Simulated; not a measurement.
# Be_Li in Li₆MgBr₈ by PBEsol and r²SCAN

Be on a Li site (Be_Li) in Li₆MgBr₈ (Fm3̄m), in a supercell of 60 atoms, run with PBEsol and with r²SCAN, both on PBEsol geometries, the first with 2 × 2 × 2 k-points, the second with 1 × 1 × 1 k-points. Chemical potentials are those of the pure elements in each functional. For Li that is the Li-rich limit. Other conditions shift all charge states alike, by an amount that depends on the compounds of Be too. Each panel has its own valence edge at zero. The table lists the levels that lie inside the gap in both.

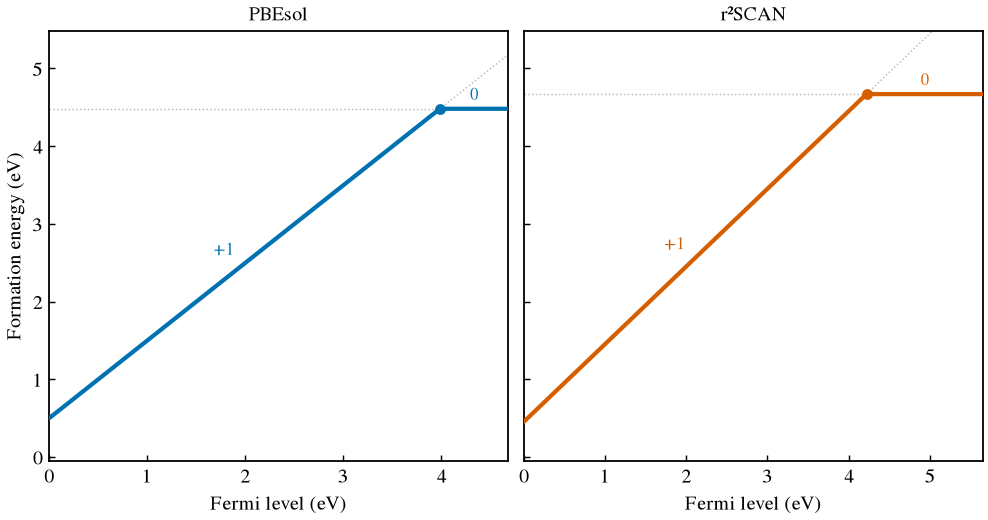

| level above the valence edge (eV) | PBEsol | r²SCAN |
| --- | --- | --- |
| ε(+1/0) | 3.99 | 4.22 |
| gap | 4.68 | 5.65 |

The gap opens from 4.68 eV in PBEsol to 5.65 eV in r²SCAN. Through the gap the lowest state goes +1 → 0 in both. ε(+1/0) moves up by 0.23 eV, counted from each one's valence edge. The k-points differ too, so differences of a tenth of an eV needn't come from the functional. Charge states from +1 to 0 were run. Dotted lines continue the other charge states. Whether Li₆MgBr₈ takes this structure at room conditions isn't tested here.

Values given without a source come from calculations.

Wall times in the study that this comes from, which may hold more runs than are used here, all on 4 threads of Arm Neoverse V1, shared host:

| run | level | formula | atoms | charge | k-mesh | cutoff | runs | wall time |
| --- | --- | --- | --- | --- | --- | --- | --- | --- |
| relaxation of atoms | PBEsol, spin-polarised | Li23Mg4BeBr32 | 60 | 0 | 1×1×1 | 420 eV | 1 | 4.1 min |
| relaxation of atoms | PBEsol | Li23Mg4BeBr32 | 60 | +1 | 1×1×1 | 420 eV | 1 | 3.3 min |
| relaxation of atoms | PBEsol | Li6MgBr8 | 60 | 0 | 1×1×1 | 420 eV | 1 | 15 s |
| SCF and bands | PBEsol | Li6MgBr8 | 15 | 0 | 5×5×5 | 420 eV | 2 | 18 to 20 s each |
| SCF and fields at the nuclei, from a saved state | PBEsol, spin-polarised | Li23Mg4BeBr32 | 60 | 0 | 2×2×2 | 420 eV | 1 | 4.2 min |
| SCF, from a saved state | PBEsol | Li23Mg4BeBr32 | 60 | +1 | 2×2×2 | 420 eV | 1 | 1.8 min |
| SCF, from a saved state | PBEsol, spin-polarised | Li23Mg4BeBr32 | 60 | 0 | 2×2×2 | 420 eV | 1 | 4.2 min |
| SCF | PBEsol | Li6MgBr8 | 60 | 0 | 2×2×2 | 420 eV | 1 | 15 s |
| place-levels (post-processing) | PBEsol | Li23Mg4BeBr32 | 60 | 0 | – | – | 1 | 0.27 s |
| SCF and fields at the nuclei | r2SCAN, spin-polarised | Li23Mg4BeBr32 | 60 | 0 | 1×1×1 | 500 eV | 1 | 2.3 min |
| SCF | r2SCAN | Li23Mg4BeBr32 | 60 | +1 | 1×1×1 | 500 eV | 1 | 41 s |
| SCF | r2SCAN | Li6MgBr8 | 60 | 0 | 1×1×1 | 500 eV | 1 | 23 s |
| SCF and bands | r2SCAN | Li6MgBr8 | 15 | 0 | 5×5×5 | 500 eV | 1 | 33 s |
| place-levels (post-processing) | r2SCAN | Li23Mg4BeBr32 | 60 | 0 | – | – | 1 | 0.2 s |

Each time is that of one step. Some steps read the files of earlier runs, which need not all be listed here.
